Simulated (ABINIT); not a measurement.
# Bands of PbBrCl along high-symmetry lines

PbBrCl, tetragonal, space group P4/nmm (No. 129), with a = 4.703 Å and c = 7.902 Å. The bands below were computed with LDA in ABINIT (a plane-wave cutoff of 653 eV). Dots are the computed points. Zero is the top of the valence band.

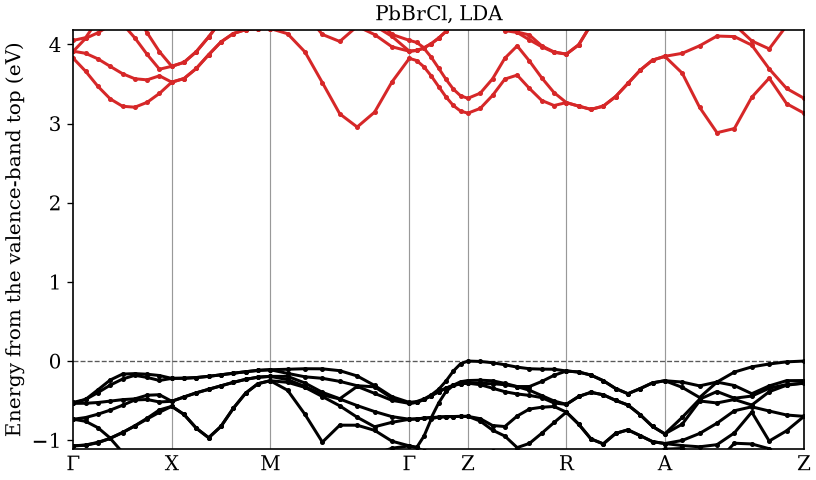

Along this path the valence-band top lies at Z and the conduction-band bottom between A and Z (about 37 % of the way from A). The gap between them is 2.88 eV and indirect; the smallest vertical gap is 3.08 eV, between A and Z (about 50 % of the way from A). LDA as a rule gives too small a gap, so the measured one is probably larger. The run leaves out spin–orbit coupling, which for Pb splits and shifts bands noticeably. The run says nothing on whether this crystal structure is the stable one.

| point | highest filled (eV) | lowest empty (eV) | difference (eV) |
| --- | --- | --- | --- |
| Γ | −0.52 | 3.82 | 4.35 |
| X | −0.22 | 3.52 | 3.74 |
| M | −0.11 | 4.20 | 4.31 |
| Z | 0.00 | 3.13 | 3.13 |
| R | −0.13 | 3.27 | 3.39 |
| A | −0.25 | 3.85 | 4.10 |

Some of these levels lie outside the frame of the plot.

Wall times in the study that this comes from, which may hold more runs than are used here (ABINIT, LDA, PbBrCl, 6 atoms, cutoff 24 Ha), all on 4 MPI ranks of Arm Neoverse V2, shared host:

| run | k-mesh | wall time |
| --- | --- | --- |
| SCF | 4×4×4 | 51 s |
| bands | – | 72 s |

Each time is that of one step. Some steps read the files of earlier runs, which need not all be listed here.
